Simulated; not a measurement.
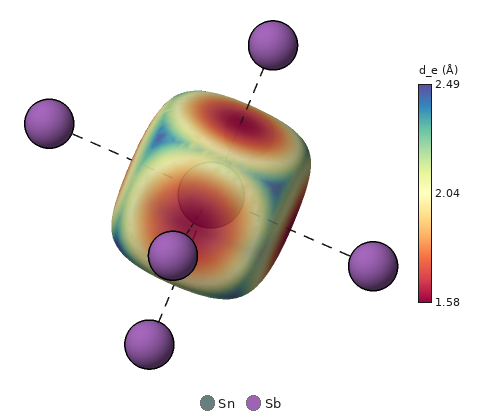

Hirshfeld surface computed for one Sn atom in SnSb (R-3m, No. 166), coloured by d_e. Dashed lines lead to the closest neighbours outside.

The surface is where the fragment's share of the procrystal density (the sum of the densities of spherically averaged neutral Hartree-Fock atoms) equals one half. d_i and d_e are the distances from the surface to the nearest nucleus inside and outside. From Rb on the atoms have core potentials, so only their outer electrons count.

Source of the atomic positions: a calculation's input that goes back to an entry of the Crystallography Open Database (an earlier step may have relaxed or displaced it).

```yaml
crystal:
  lattice:
    - [4.30683, 0.00000, 0.00000]
    - [-2.15341, 3.72982, 0.00000]
    - [0.00000, 0.00000, 10.72124]
  atoms:
    - { symbol: Sn, position: [0.00000, 0.00000, 0.00000] }
    - { symbol: Sb, position: [0.33333, 0.66667, 0.16667] }
    - { symbol: Sn, position: [0.66667, 0.33333, 0.33333] }
    - { symbol: Sb, position: [0.00000, 0.00000, 0.50000] }
    - { symbol: Sn, position: [0.33333, 0.66667, 0.66667] }
    - { symbol: Sb, position: [0.66667, 0.33333, 0.83333] }
```

### What is the shortest distance from the fragment to an atom outside it?

Sn–Sb, 3.06 Å.

### How is the surface shared among contacts (nearest atom inside ··· nearest atom outside)?

Sn···Sb 100 %. The surface faces 6 neighbours with more than 2 % of its area each: 6 Sb.

### Give the size and shape of the surface.

It encloses about 20.4 Å³, has an area of about 38 Å² and a globularity of 0.96 (1 for a sphere).

The PBEsol single point behind this (16 atoms in its input) took 11 s (wall time) on 4 threads (processor not recorded). Launch command: `dft run input.yaml --threads 4 --pin off --max-ram 5120MiB --backend cpu --events-out ev --progress --plain --runs-dir out`. The program was a development build.
